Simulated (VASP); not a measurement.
# Electron bands of GaSe, by element

GaSe (space group R3m, No. 160), with a = 3.750 Å and c = 24.185 Å. Computed with PBEsol in VASP (6 × 6 × 6 k-points). The size of the dots shows how much of each state lies on each element, as shares of the weight projected on atoms.

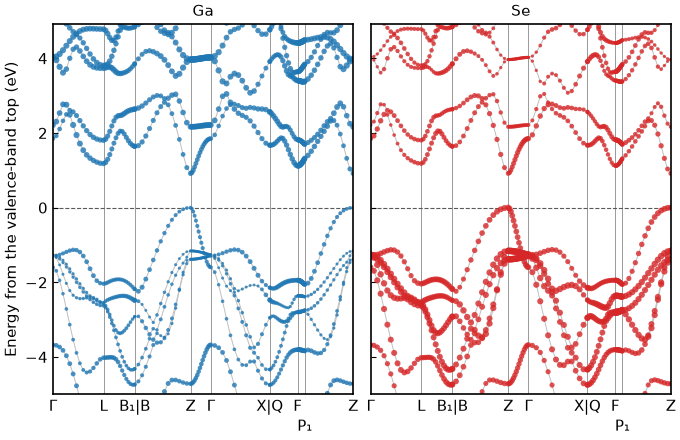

At the valence-band top, at Z, 72 % of the weight lies on Se and 28 % on Ga. At the conduction-band bottom, at Z, 53 % of the weight lies on Ga and 47 % on Se. Both band edges lie at Z on this path. The gap is 0.92 eV and direct on this path, to within 0.01 eV. Gaps from PBEsol tend to fall short of measured ones, often by a third or more. The run leaves out spin–orbit coupling, which splits some of these bands by up to a few tenths of an eV.

Measured cost: 50 s on 4 MPI ranks of Intel Xeon Platinum 8259CL at 2.50GHz (Skylake/Cascade Lake), shared host (VASP, SCF and bands, PBEsol, GaSe, 4 atoms, k-mesh 6×6×6, cutoff 400 eV).
